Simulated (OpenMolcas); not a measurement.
**Multiconfigurational calculation, with input and output: V³⁺**

- system: V³⁺, among 6 point charges of −0.98 e at 1.68 Å, octahedron (Oh), whose field is part of the energies.
- method: state-averaged SS-CASPT2, IPEA shift 0.25, imaginary shift 0.1 hartree, closed shells 3s 3p correlated, active space 2 electrons in the shell 3d, basis ANO-RCC-VDZP, DKH2 scalar Hamiltonian, spin-orbit coupling by RASSI with atomic mean-field integrals (OpenMolcas)

## Input
```
&GATEWAY
Coord
1

V 0.0 0.0 0.0
Basis=ANO-RCC-VDZP
Group=XYZ
NoMove
AngMom=0.0 0.0 0.0
AMFI
XField
3 Angstrom 0
1.680000 0.000000 0.000000 -0.980000
0.000000 1.680000 0.000000 -0.980000
0.000000 0.000000 1.680000 -0.980000
&SEWARD
&RASSCF
FileOrb=start.orb
Symmetry=1
Spin=3
nActEl=2 0 0
Inactive=3 6
Ras2=5 0
CIRoot=10 10 1
SDav=10
CIMx=300
Iter=120 100
PrWF=0.3
OrbListing=Nothing
MaxOrb=0
>>> COPY $Project.JobIph JOB001
&RASSCF
FileOrb=start.orb
Symmetry=1
Spin=1
nActEl=2 0 0
Inactive=3 6
Ras2=5 0
CIRoot=15 15 1
SDav=15
CIMx=300
Iter=120 100
PrWF=0.3
OrbListing=Nothing
MaxOrb=0
>>> COPY $Project.JobIph JOB002
&RASSI
NrOfJobIphs=2 10 15
1 2 3 4 5 6 7 8 9 10
1 2 3 4 5 6 7 8 9 10 11 12 13 14 15
IphNames
JOB001
JOB002
EJob
SpinOrbit
DIPRint=1.0
SOCoupling=1000.0
Subsets=2
Property=9
'ANGMOM' 1 'ANGMOM' 2 'ANGMOM' 3 'MLTPL  1' 1 'MLTPL  1' 2 'MLTPL  1' 3
'AMFI' 1 'AMFI' 2 'AMFI' 3
SOProperty=3
'ANGMOM' 1 'ANGMOM' 2 'ANGMOM' 3
>>> COPY JOB001 $Project.JobIph
&CASPT2
Multistate=10 1 2 3 4 5 6 7 8 9 10
NoMult
Frozen=2 3
IPEA=0.25
Imaginary=0.1
MaxIter=60
WThr=0.0 0.3 0.05
PrWF=0.5
NoMix
>>> COPY JOB002 $Project.JobIph
&CASPT2
Multistate=15 1 2 3 4 5 6 7 8 9 10 11 12 13 14 15
NoMult
Frozen=2 3
IPEA=0.25
Imaginary=0.1
MaxIter=60
WThr=0.0 0.3 0.05
PrWF=0.5
NoMix
```

The file start.orb holds starting orbitals from an earlier step. A driver script formed the levels outside the program, from RASSI's spin-orbit matrix and the CASPT2 energies (for multi-state variants, the effective Hamiltonian), averaged over the components of each term or state. The log and the time are those of the CASPT2 step.

Launched with:
```bash
OMP_NUM_THREADS=1 MOLCAS_MEM=1689 MOLCAS_PROJECT=a pymolcas a.inp > a.log  # once for each step of the input, in one work folder
```

## Output (extracts)
```
--- CASPT2 ---
Orbital specifications:
      -----------------------

      Symmetry species                           1   2
                                                ag  au
      Frozen orbitals                            2   3
      Inactive orbitals                          1   3
      Active orbitals                            5   0
      Secondary orbitals                         7  13
      Deleted orbitals                           0   0
      Number of basis functions                 15  19
Type of calculation                        SS-CASPT2
      Fock operator                              state-specific
      IPEA shift                                 0.25
      Real shift                                 0.00
      Imaginary shift                            0.10
      The input orbitals will be transformed to quasi-canonical
Reference energy:        -951.9582305054
      E2 (Non-variational):      -0.2111480064
      Shift correction:          -0.0000865941
      E2 (Variational):          -0.2112346004
      Total energy:            -952.1694651058
      Residual norm:              0.0000003827
      Reference weight:           0.96179
      Contributions to the CASPT2 correlation energy
      Active & Virtual Only:         -0.0041055312
      One Inactive Excited:          -0.0714776531
      Two Inactive Excited:          -0.1355648220
Reference energy:        -951.9582305054
      E2 (Non-variational):      -0.2111462698
      Shift correction:          -0.0000865894
      E2 (Variational):          -0.2112328592
      Total energy:            -952.1694633646
      Residual norm:              0.0000003826
      Reference weight:           0.96179
      Contributions to the CASPT2 correlation energy
      Active & Virtual Only:         -0.0041053096
      One Inactive Excited:          -0.0714766689
      Two Inactive Excited:          -0.1355642913
::    CASPT2 Root  1     Total energy:   -952.16946511
::    CASPT2 Root  2     Total energy:   -952.16946336
::    CASPT2 Root  3     Total energy:   -952.17037755
::    CASPT2 Root  4     Total energy:   -952.14287143
::    CASPT2 Root  5     Total energy:   -952.14362193
::    CASPT2 Root  6     Total energy:   -952.14359327
::    CASPT2 Root  7     Total energy:   -952.11224596
::    CASPT2 Root  8     Total energy:   -952.08645861
::    CASPT2 Root  9     Total energy:   -952.08775536
::    CASPT2 Root 10     Total energy:   -952.08774718
--- CASPT2 ---
Orbital specifications:
      -----------------------

      Symmetry species                           1   2
                                                ag  au
      Frozen orbitals                            2   3
      Inactive orbitals                          1   3
      Active orbitals                            5   0
      Secondary orbitals                         7  13
      Deleted orbitals                           0   0
      Number of basis functions                 15  19
Type of calculation                        SS-CASPT2
      Fock operator                              state-specific
      IPEA shift                                 0.25
      Real shift                                 0.00
      Imaginary shift                            0.10
      The input orbitals will be transformed to quasi-canonical
Reference energy:        -951.8916001954
      E2 (Non-variational):      -0.2228226299
      Shift correction:          -0.0001209596
      E2 (Variational):          -0.2229435894
      Total energy:            -952.1145437849
      Residual norm:              0.0000006005
      Reference weight:           0.95749
      Contributions to the CASPT2 correlation energy
      Active & Virtual Only:         -0.0089637018
      One Inactive Excited:          -0.0721827331
      Two Inactive Excited:          -0.1416761950
Reference energy:        -951.8916001954
      E2 (Non-variational):      -0.2232228803
      Shift correction:          -0.0001218392
      E2 (Variational):          -0.2233447195
      Total energy:            -952.1149449149
      Residual norm:              0.0000002140
      Reference weight:           0.95726
      Contributions to the CASPT2 correlation energy
      Active & Virtual Only:         -0.0090935141
      One Inactive Excited:          -0.0723925730
      Two Inactive Excited:          -0.1417367932
::    CASPT2 Root  1     Total energy:   -952.11454378
::    CASPT2 Root  2     Total energy:   -952.11494491
::    CASPT2 Root  3     Total energy:   -952.11481662
::    CASPT2 Root  4     Total energy:   -952.10927085
::    CASPT2 Root  5     Total energy:   -952.10930649
::    CASPT2 Root  6     Total energy:   -952.07088216
::    CASPT2 Root  7     Total energy:   -952.07105317
::    CASPT2 Root  8     Total energy:   -952.07090183
::    CASPT2 Root  9     Total energy:   -952.06389537
::    CASPT2 Root 10     Total energy:   -952.05586178
::    CASPT2 Root 11     Total energy:   -952.05589086
::    CASPT2 Root 12     Total energy:   -952.05595021
::    CASPT2 Root 13     Total energy:   -952.03956723
::    CASPT2 Root 14     Total energy:   -952.03948326
::    CASPT2 Root 15     Total energy:   -951.94241141
```

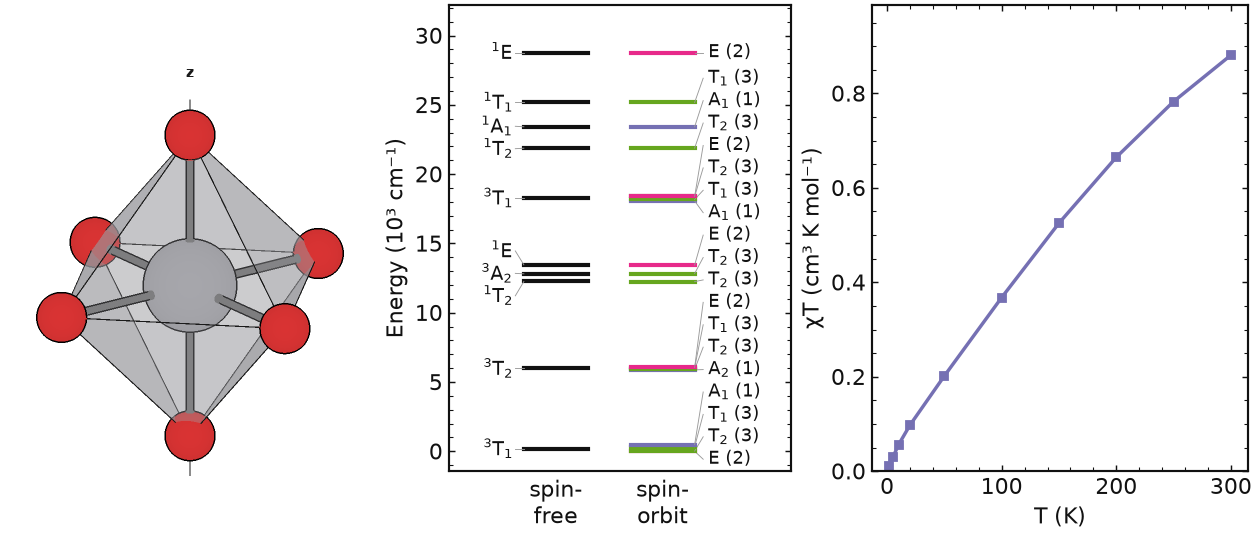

**Figure 1.** V³⁺ (3d²) among 6 point charges of −0.98 e at 1.68 Å, arranged as: octahedron (Oh), with its levels and susceptibility. Labels give the representation in O, Td, D4 or D3 as the site allows (double group for half-integer spin) where it could be assigned and, in brackets, the degeneracy; spin-free states, where drawn, share the zero of the spin-orbit levels. Powder susceptibility by Van Vleck's formula. The ground level is E, doubly degenerate, 100 % from states of spin multiplicity 3. Its principal g values are all close to zero. The next level lies at 15 cm⁻¹ (T₂). The lowest spin-free state is ³T₁, from the free-ion F term; of the same spin there follow at 5,800 cm⁻¹ (³T₂), 12,600 cm⁻¹ (³A₂) and 18,100 cm⁻¹ (³T₁) above it. χT is 0.0116 cm³ K mol⁻¹ at 2 K and 0.881 at 300 K, an effective moment of 2.65 μB.

## Key numbers

```
                                 quantity                                                                 value
                                  outcome              converged; degenerate states are split by up to 285 cm⁻¹
      energy of the lowest spin-free term                                                    −952.16977 hartree
    energy of the lowest spin-orbit level                                                    −952.17059 hartree
                CASPT2 correlation energy                                                       −0.2115 hartree
largest spread among components of a term                                                            284.6 cm⁻¹
                  lowest reference weight                                                                 0.948
                                 hardware  1 thread of Arm Neoverse V1, 24 GiB of memory available, shared host
                                wall time                                                                   2 s
                              peak memory                                                              0.35 GiB
```

## Notes

The components of ³T1, which symmetry makes degenerate, are split by 285 cm⁻¹ in CASPT2, and those of 3 more by over 50 cm⁻¹. This is an artefact; the levels of such states rest on averages and are uncertain by about as much. To bear in mind: point charges lack covalency, field too small at true ligand charges.
